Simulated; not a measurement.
**Geometry relaxation of TiNH₅OF₄**

System: TiNH₅OF₄.
Method: RKS PBE0-D4/def2-SVP.

The input holds or restrains some coordinates. Figures and captions count atoms from 1; the log counts them from 0 in places.

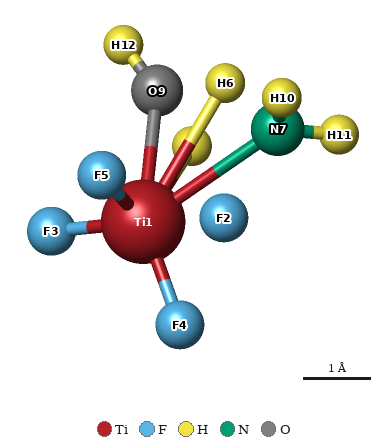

**Figure 1.** The structure as given in the input (ball-and-stick view, seen at a tilt; atoms are numbered from 1 in the order of the input). Sticks mark near contacts. Bond lengths as drawn: F–Ti 1.69 to 1.71 Å, H–N 1.01 Å, H–O 0.97 Å, H–Ti 2.30 to 2.44 Å, N–Ti 2.52 Å and O–Ti 2.25 Å.

The input
```yaml
crystal:
  periodic: [false, false, false]
  atoms:
    - {symbol: Ti, position_ang: [-0.921700, -0.814800, -0.188000]}
    - {symbol: F, position_ang: [1.056400, -1.376900, 1.035200]}
    - {symbol: F, position_ang: [-0.460900, -2.105300, -1.217000]}
    - {symbol: F, position_ang: [-1.947800, -1.419000, 1.016700]}
    - {symbol: F, position_ang: [-1.846100, 0.181100, -1.210400]}
    - {symbol: H, position_ang: [0.669900, 1.037500, -0.117800]}
    - {symbol: N, position_ang: [-0.206500, 1.377200, 0.828600]}
    - {symbol: H, position_ang: [1.358300, -0.732400, 0.068100]}
    - {symbol: O, position_ang: [1.030400, 0.060100, -0.875600]}
    - {symbol: H, position_ang: [-0.675900, 2.232700, 0.562200]}
    - {symbol: H, position_ang: [0.274700, 1.515000, 1.707500]}
    - {symbol: H, position_ang: [1.669100, 0.044800, -1.609500]}
basis:
  gaussian: {orbitals: def2-SVP}
hamiltonian: {xc: pbe0, dispersion: d4}
relax: {f_tol: 0.04, max_steps: 150, escape_saddle: false, constraints: [{distance: [0, 6]}, {distance: [5, 8]}, {distance: [1, 7]}, {distance: [0, 1]}, {distance: [5, 6]}, {distance: [7, 8]}]}
```

Command:
```bash
dft run in.yaml --threads 4 --pin off --events-out ev --progress --plain --max-ram 66560MiB --backend cpu
```

What the program printed
```
Functional definition: PBE0
  name "PBE0"
  cite "Adamo & Barone, J. Chem. Phys. 110, 6158 (1999) doi:10.1063/1.478522"
  cite "Perdew, Burke & Ernzerhof, Phys. Rev. Lett. 77, 3865 (1996) doi:10.1103/PhysRevLett.77.3865"
  parent pbe
  parameter a = 0.25
  parameter kappa = 0.804
  parameter beta = 0.06672455060314922
  exchange = (1 - a)*pbe_x(kappa = kappa, mu = beta*pi^2/3) + a*exact_x
  correlation = pbe_c(beta = beta)
1528 factors; integrals over basis functions are off by at most 2.9e-4 eV
mean field evaluation 1: about -37558.8087 eV, gradient 8.9e1 eV
mean field evaluation 2: about -37233.2789 eV, gradient 4.1e2 eV
mean field evaluation 4: about -37572.8604 eV, gradient 1.9e1 eV
mean field evaluation 8: about -37573.5696 eV, gradient 1.4e-1 eV
mean field evaluation 16: about -37573.6276 eV, gradient 3.4e-4 eV
mean field -37573.62763852 eV, -1380.8053473962 hartree, gradient 2.4e-5 eV, S^2 0.000000; 0 other end points of the search recorded, 0 dependent functions left out
the calculation of the forces begins
reference -37573.62771715 eV, -1380.8053502858 hartree; 39, 39 occupied and 101, 101 virtual orbitals, 1528 factors
relax step   1: F+E_penalty+E_count = -37573.83721965 eV  Δ(F+E_penalty+E_count) = +0.000e0 eV  max|allowed force component| = 6.987e-1 eV/Å  Δτ_max = 0.0000 Å  (33 SCF iters, accepted)
  distance Ti 0 - N 6 held at 2.519891 Å   reaction = +1.8648e0 eV/Å
  distance H 5 - O 8 held at 1.288228 Å   reaction = -5.9058e-1 eV/Å
  distance F 1 - H 7 held at 1.200752 Å   reaction = +1.9527e0 eV/Å
  distance Ti 0 - F 1 held at 2.392709 Å   reaction = +1.5685e0 eV/Å
  distance H 5 - N 6 held at 1.333846 Å   reaction = +2.8833e0 eV/Å
  distance H 7 - O 8 held at 1.275204 Å   reaction = +8.8133e-1 eV/Å
these checks for a lower state are left out or cut short: starts, cluster_reference, orbital_swaps, neighbouring_geometries, increment
1528 factors; integrals over basis functions are off by at most 2.8e-4 eV
mean field -37573.75439056 eV, -1380.8100054478 hartree, gradient 1.1e-5 eV, S^2 0.000000; 0 other end points of the search recorded, 0 dependent functions left out
the calculation of the forces begins
reference -37573.75446926 eV, -1380.8100083399 hartree; 39, 39 occupied and 101, 101 virtual orbitals, 1528 factors
relax step   2: F+E_penalty+E_count = -37573.96255279 eV  Δ(F+E_penalty+E_count) = -1.253e-1 eV  max|allowed force component| = 8.603e-1 eV/Å  Δτ_max = 0.1818 Å  (41 SCF iters, accepted)
  distance Ti 0 - N 6 held at 2.519891 Å   reaction = +1.2709e0 eV/Å
  distance H 5 - O 8 held at 1.288228 Å   reaction = -9.5124e-1 eV/Å
  distance F 1 - H 7 held at 1.200752 Å   reaction = +2.0413e0 eV/Å
  distance Ti 0 - F 1 held at 2.392709 Å   reaction = +1.2521e0 eV/Å
  distance H 5 - N 6 held at 1.333846 Å   reaction = +2.4643e0 eV/Å
  distance H 7 - O 8 held at 1.275204 Å   reaction = +7.7624e-1 eV/Å
these checks for a lower state are left out or cut short: starts, cluster_reference, orbital_swaps, neighbouring_geometries, increment
1528 factors; integrals over basis functions are off by at most 2.7e-4 eV
mean field evaluation 32: about -37573.7856 eV, gradient 3.3e-4 eV
mean field -37573.78563459 eV, -1380.8111536444 hartree, gradient 2.2e-5 eV, S^2 0.000000; 0 other end points of the search recorded, 0 dependent functions left out
the calculation of the forces begins
reference -37573.78571364 eV, -1380.8111565494 hartree; 39, 39 occupied and 101, 101 virtual orbitals, 1528 factors
relax step   3: F+E_penalty+E_count = -37573.99391410 eV  Δ(F+E_penalty+E_count) = -3.136e-2 eV  max|allowed force component| = 2.330e-1 eV/Å  Δτ_max = 0.0657 Å  (36 SCF iters, accepted)
  distance Ti 0 - N 6 held at 2.519891 Å   reaction = +1.4931e0 eV/Å
  distance H 5 - O 8 held at 1.288228 Å   reaction = -7.8742e-1 eV/Å
  distance F 1 - H 7 held at 1.200752 Å   reaction = +2.0797e0 eV/Å
  distance Ti 0 - F 1 held at 2.392709 Å   reaction = +1.1522e0 eV/Å
  distance H 5 - N 6 held at 1.333846 Å   reaction = +2.6005e0 eV/Å
  distance H 7 - O 8 held at 1.275204 Å   reaction = +7.6234e-1 eV/Å
these checks for a lower state are left out or cut short: starts, cluster_reference, orbital_swaps, neighbouring_geometries, increment
1528 factors; integrals over basis functions are off by at most 2.8e-4 eV
mean field -37573.78319575 eV, -1380.8110640187 hartree, gradient 1.3e-5 eV, S^2 0.000000; 0 other end points of the search recorded, 0 dependent functions left out
the calculation of the forces begins
reference -37573.78327508 eV, -1380.8110669342 hartree; 39, 39 occupied and 101, 101 virtual orbitals, 1528 factors
relax step   4: F+E_penalty+E_count = -37573.99194548 eV  Δ(F+E_penalty+E_count) = +1.969e-3 eV  max|allowed force component| = 1.871e-1 eV/Å  Δτ_max = 0.0542 Å  (36 SCF iters, rejected (line search))
  distance Ti 0 - N 6 held at 2.519891 Å   reaction = +1.5511e0 eV/Å
  distance H 5 - O 8 held at 1.288228 Å   reaction = -7.6271e-1 eV/Å
  distance F 1 - H 7 held at 1.200752 Å   reaction = +2.1707e0 eV/Å
  distance Ti 0 - F 1 held at 2.392709 Å   reaction = +1.0673e0 eV/Å
  distance H 5 - N 6 held at 1.333846 Å   reaction = +2.7932e0 eV/Å
  distance H 7 - O 8 held at 1.275204 Å   reaction = +7.3335e-1 eV/Å
these checks for a lower state are left out or cut short: starts, cluster_reference, orbital_swaps, neighbouring_geometries, increment
1528 factors; integrals over basis functions are off by at most 2.7e-4 eV
mean field -37573.79187187 eV, -1380.8113828605 hartree, gradient 1.1e-5 eV, S^2 0.000000; 0 other end points of the search recorded, 0 dependent functions left out
the calculation of the forces begins
reference -37573.79195108 eV, -1380.8113857711 hartree; 39, 39 occupied and 101, 101 virtual orbitals, 1528 factors
relax step   5: F+E_penalty+E_count = -37574.00041379 eV  Δ(F+E_penalty+E_count) = -6.500e-3 eV  max|allowed force component| = 7.556e-2 eV/Å  Δτ_max = 0.0269 Å  (36 SCF iters, accepted)
  distance Ti 0 - N 6 held at 2.519891 Å   reaction = +1.6231e0 eV/Å
  distance H 5 - O 8 held at 1.288228 Å   reaction = -7.3212e-1 eV/Å
  distance F 1 - H 7 held at 1.200752 Å   reaction = +2.1269e0 eV/Å
  distance Ti 0 - F 1 held at 2.392709 Å   reaction = +1.0847e0 eV/Å
  distance H 5 - N 6 held at 1.333846 Å   reaction = +2.7468e0 eV/Å
  distance H 7 - O 8 held at 1.275204 Å   reaction = +7.6982e-1 eV/Å
these checks for a lower state are left out or cut short: starts, cluster_reference, orbital_swaps, neighbouring_geometries, increment
1528 factors; integrals over basis functions are off by at most 2.8e-4 eV
mean field -37573.79425145 eV, -1380.8114703082 hartree, gradient 1.1e-5 eV, S^2 0.000000; 0 other end points of the search recorded, 0 dependent functions left out
the calculation of the forces begins
reference -37573.79433068 eV, -1380.8114732200 hartree; 39, 39 occupied and 101, 101 virtual orbitals, 1528 factors
relax step   6: F+E_penalty+E_count = -37574.00317095 eV  Δ(F+E_penalty+E_count) = -2.757e-3 eV  max|allowed force component| = 2.623e-2 eV/Å  Δτ_max = 0.0480 Å  (35 SCF iters, accepted)
  distance Ti 0 - N 6 held at 2.519891 Å   reaction = +1.6697e0 eV/Å
  distance H 5 - O 8 held at 1.288228 Å   reaction = -7.5603e-1 eV/Å
  distance F 1 - H 7 held at 1.200752 Å   reaction = +2.1355e0 eV/Å
  distance Ti 0 - F 1 held at 2.392709 Å   reaction = +1.0740e0 eV/Å
  distance H 5 - N 6 held at 1.333846 Å   reaction = +2.7878e0 eV/Å
  distance H 7 - O 8 held at 1.275204 Å   reaction = +7.2113e-1 eV/Å
1528 factors; integrals over basis functions are off by at most 2.8e-4 eV
mean field evaluation 64: about -37573.7255 eV, gradient 2.3e0 eV
```

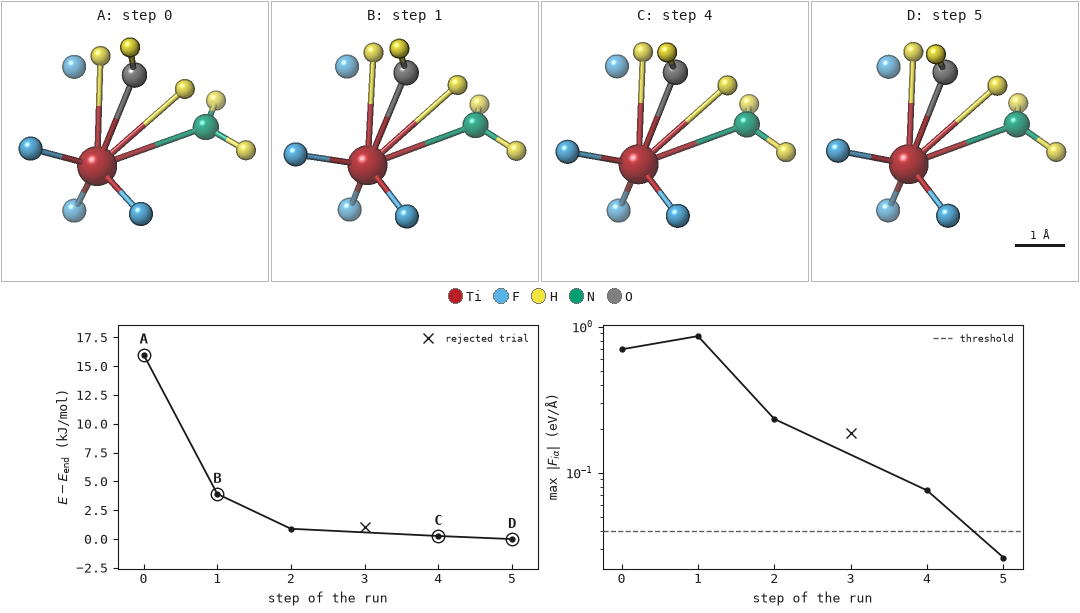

**Figure 2.** Frames of the restrained relaxation (ball-and-stick view, seen at a tilt) above the curves, on which the letters mark them (the first geometry is step 0 here and step 1 in the log).

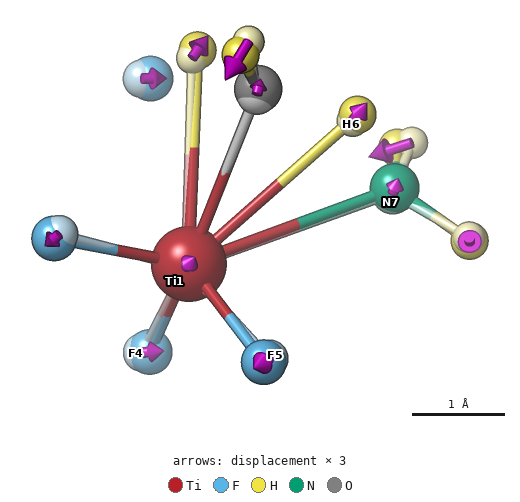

**Figure 3.** Start (faint) and end (solid) with the displacements as pink arrows, magnified 3 times (ball-and-stick view, seen at a tilt). The two geometries are laid on each other by the best rigid fit. The largest moves after the best rigid fit, 0.18 Å, are those of H11 and H12. By element the largest moves are H 0.18 Å, F 0.11 Å, Ti 0.08 Å, N 0.07 Å, O 0.06 Å. Among the contacts that change: Ti1–H8 2.296 → 2.344 Å, Ti1–H6 2.443 → 2.474 Å, Ti1–F4 1.694 → 1.716 Å, Ti1–O9 2.247 → 2.226 Å. Among the angles that change: Ti1–O9–H12 142.7° → 127.4°, Ti1–N7–H11 127.2° → 116.4°, H10–N7–H11 109.5° → 111.6°. After 5 geometry steps the energy has fallen by 16.0 kJ/mol. The largest force component goes from 0.7 to 0.026 eV/Å. The line search rejected the trial step at point 3 (counted from 0) and went back. (Atoms are counted from 1 in the order of the input.)

```
mean field -37573.79425145 eV, -1380.8114703082 hartree, gradient 1.1e-5 eV, S^2 0.000000; 1 other end points of the search recorded, 0 dependent functions left out
the calculation of the forces begins
reference -37573.79433068 eV, -1380.8114732200 hartree; 39, 39 occupied and 101, 101 virtual orbitals, 1528 factors
Total energy: -37574.00325019 eV, -1380.8191508703 hartree
Atom 0 at    -0.877971    -0.775446    -0.234492 Å, force     1.357084     1.215622     1.305596 eV/Å
Atom 1 at     1.052721    -1.288066     1.082589 Å, force    -0.164899     1.300857    -2.297311 eV/Å
Atom 2 at    -0.507985    -2.162000    -1.195759 Å, force     0.009189    -0.021941    -0.019594 eV/Å
Atom 3 at    -1.940341    -1.334671     0.992042 Å, force    -0.002510     0.002389    -0.004367 eV/Å
Atom 4 at    -1.875301     0.129576    -1.303276 Å, force     0.003919     0.003836    -0.004158 eV/Å
Atom 5 at     0.739589     1.094183    -0.144290 Å, force    -2.057080     1.238076     2.387524 eV/Å
Atom 6 at    -0.146754     1.400897     0.804114 Å, force     1.377215    -2.066041    -2.674691 eV/Å
Atom 7 at     1.437004    -0.677569     0.122680 Å, force    -0.903396    -0.653744     1.158098 eV/Å
Atom 8 at     1.086534     0.072113    -0.847522 Å, force     0.399316    -1.023159     0.122829 eV/Å
Atom 9 at    -0.720685     2.228638     0.670952 Å, force     0.008849     0.005485     0.011777 eV/Å
Atom 10 at     0.220155     1.348747     1.750927 Å, force    -0.016576     0.001449    -0.003459 eV/Å
Atom 11 at     1.532934    -0.036403    -1.697965 Å, force    -0.011112    -0.002830     0.017756 eV/Å
Dipole moment:     0.394077     0.613106    -0.350090 e Å
```

Trajectory as extended XYZ (Å, eV, eV/Å), 6 frames, from step=1 to step=6
```
12
Properties=species:S:1:pos:R:3:forces:R:3 step=1 energy=-37573.83722
Ti   -0.9217   -0.8148   -0.1880    2.5247   1.5503   1.1375
F     1.0564   -1.3769    1.0352   -0.5262   1.4080  -2.2536
F    -0.4609   -2.1053   -1.2170   -0.2541  -0.4982  -0.2050
F    -1.9478   -1.4190    1.0167   -0.5858  -0.3444   0.4615
F    -1.8461    0.1811   -1.2104   -0.5684   0.2069  -0.3907
H     0.6699    1.0375   -0.1178   -1.8705   1.2083   2.2844
N    -0.2065    1.3772    0.8286    1.6783  -2.0900  -2.8785
H     1.3583   -0.7324    0.0681   -0.5373  -0.4334   1.0609
O     1.0304    0.0601   -0.8756    0.9747  -0.9171   0.3152
H    -0.6759    2.2327    0.5622   -0.3246   0.1552  -0.0029
H     0.2747    1.5150    1.7075   -0.0131  -0.1559   0.3348
H     1.6691    0.0448   -1.6095   -0.4977  -0.0899   0.1364
12
Properties=species:S:1:pos:R:3:forces:R:3 step=2 energy=-37573.96255
Ti   -0.8996   -0.8015   -0.2344    1.6913   1.1921   1.1361
F     1.0620   -1.3160    1.0354   -0.2848   1.3196  -2.2241
F    -0.5837   -2.2127   -1.1876    0.0160   0.1367   0.1122
F    -1.9271   -1.3071    1.0367   -0.1187  -0.0656   0.0181
F    -1.8898    0.1034   -1.3042   -0.0818   0.0339  -0.0176
H     0.7539    1.0976   -0.1271   -2.1442   1.0025   2.3571
N    -0.1632    1.3746    0.8010    1.6155  -1.5003  -1.7518
H     1.4262   -0.6715    0.0900   -0.8972  -0.5797   1.0632
O     1.0785    0.0949   -0.8680    0.7634  -1.1494  -0.0555
H    -0.6935    2.2345    0.6359    0.0548  -0.2837   0.0411
H     0.1901    1.3702    1.7777   -0.2835  -0.0881  -0.8603
H     1.6461    0.0336   -1.6555   -0.3307  -0.0181   0.1814
12
Properties=species:S:1:pos:R:3:forces:R:3 step=3 energy=-37573.99391
Ti   -0.8923   -0.7822   -0.2221    1.5311   1.1097   1.1375
F     1.0640   -1.3232    1.0448   -0.2576   1.3889  -2.1968
F    -0.5362   -2.1765   -1.1814   -0.0163   0.0685   0.0514
F    -1.9512   -1.3295    1.0116   -0.0124   0.0080  -0.0073
F    -1.8840    0.1161   -1.3003   -0.0206   0.0232   0.0235
H     0.7539    1.0952   -0.1339   -2.0580   1.1151   2.3010
N    -0.1463    1.3953    0.8035    1.3094  -1.8179  -2.3578
H     1.4331   -0.6795    0.1007   -0.8949  -0.6587   1.0645
O     1.0829    0.0829   -0.8596    0.5768  -1.0279   0.0932
H    -0.7193    2.2257    0.6496    0.0841  -0.1513  -0.0031
H     0.1995    1.3778    1.7653   -0.0500  -0.0590  -0.2330
H     1.5959   -0.0020   -1.6784   -0.1917   0.0014   0.1268
12
Properties=species:S:1:pos:R:3:forces:R:3 step=4 energy=-37573.99195 accepted=F
Ti   -0.8706   -0.7784   -0.2329    1.2307   1.1090   1.2915
F     1.0646   -1.3277    1.0626   -0.2241   1.3209  -2.3460
F    -0.5181   -2.1816   -1.1782    0.0098   0.0256   0.0006
F    -1.9414   -1.3084    0.9993    0.0079  -0.0068  -0.0203
F    -1.8567    0.1226   -1.3152    0.0062   0.0093   0.0033
H     0.7090    1.1085   -0.1610   -1.9120   1.1344   2.5934
N    -0.1575    1.4021    0.8097    1.2928  -1.8700  -2.7519
H     1.4296   -0.7131    0.0978   -0.8273  -0.5019   1.3224
O     1.0803    0.0782   -0.8393    0.4249  -1.0822   0.1206
H    -0.7339    2.2308    0.6797    0.0095  -0.0726   0.0360
H     0.2353    1.3725    1.7483   -0.0137  -0.0308  -0.0624
H     1.5593   -0.0055   -1.6708   -0.0047  -0.0350  -0.1871
12
Properties=species:S:1:pos:R:3:forces:R:3 step=5 energy=-37574.00041
Ti   -0.8814   -0.7798   -0.2262    1.3642   1.1763   1.2294
F     1.0653   -1.3200    1.0558   -0.2369   1.3850  -2.2452
F    -0.5306   -2.1730   -1.1852    0.0149   0.0075  -0.0036
F    -1.9454   -1.3265    1.0049    0.0179   0.0106  -0.0168
F    -1.8777    0.1239   -1.2970    0.0067   0.0042   0.0110
H     0.7477    1.0953   -0.1366   -2.0622   1.1787   2.3416
N    -0.1488    1.4006    0.8027    1.3596  -2.0120  -2.6039
H     1.4362   -0.6840    0.1072   -0.8698  -0.6620   1.1142
O     1.0865    0.0793   -0.8525    0.4577  -1.0346   0.1656
H    -0.7225    2.2266    0.6542    0.0006  -0.0170  -0.0114
H     0.1994    1.3683    1.7572    0.0228  -0.0272   0.0036
H     1.5712   -0.0108   -1.6844   -0.0756  -0.0094   0.0155
12
Properties=species:S:1:pos:R:3:forces:R:3 step=6 energy=-37574.00317
Ti   -0.8780   -0.7754   -0.2345    1.3571   1.2156   1.3056
F     1.0527   -1.2881    1.0826   -0.1649   1.3009  -2.2973
F    -0.5080   -2.1620   -1.1958    0.0092  -0.0219  -0.0196
F    -1.9403   -1.3347    0.9920   -0.0025   0.0024  -0.0044
F    -1.8753    0.1296   -1.3033    0.0039   0.0038  -0.0042
H     0.7396    1.0942   -0.1443   -2.0571   1.2381   2.3875
N    -0.1468    1.4009    0.8041    1.3772  -2.0660  -2.6747
H     1.4370   -0.6776    0.1227   -0.9034  -0.6537   1.1581
O     1.0865    0.0721   -0.8475    0.3993  -1.0232   0.1228
H    -0.7207    2.2286    0.6710    0.0088   0.0055   0.0118
H     0.2202    1.3487    1.7509   -0.0166   0.0014  -0.0035
H     1.5329   -0.0364   -1.6980   -0.0111  -0.0028   0.0178
```

Summary

- outcome: converged under the restraints of the input
- total energy: −37574.0033 eV
- mean-field energy: −37573.7943 eV
- dispersion energy: −0.2089 eV
- SCF solution under orbital rotations: stable
- largest force (length of the vector) at the end, held atoms and coordinates included: 3.650 eV/Å
- dipole moment: 3.88 D
- hardware: 4 CPU threads, shared host
- wall time: 25 s (CPU time 84 s)
- peak memory: 0.46 GiB

Hardware: 4 threads of AMD EPYC 7R13. The machine was shared with other jobs. The program was a development build.
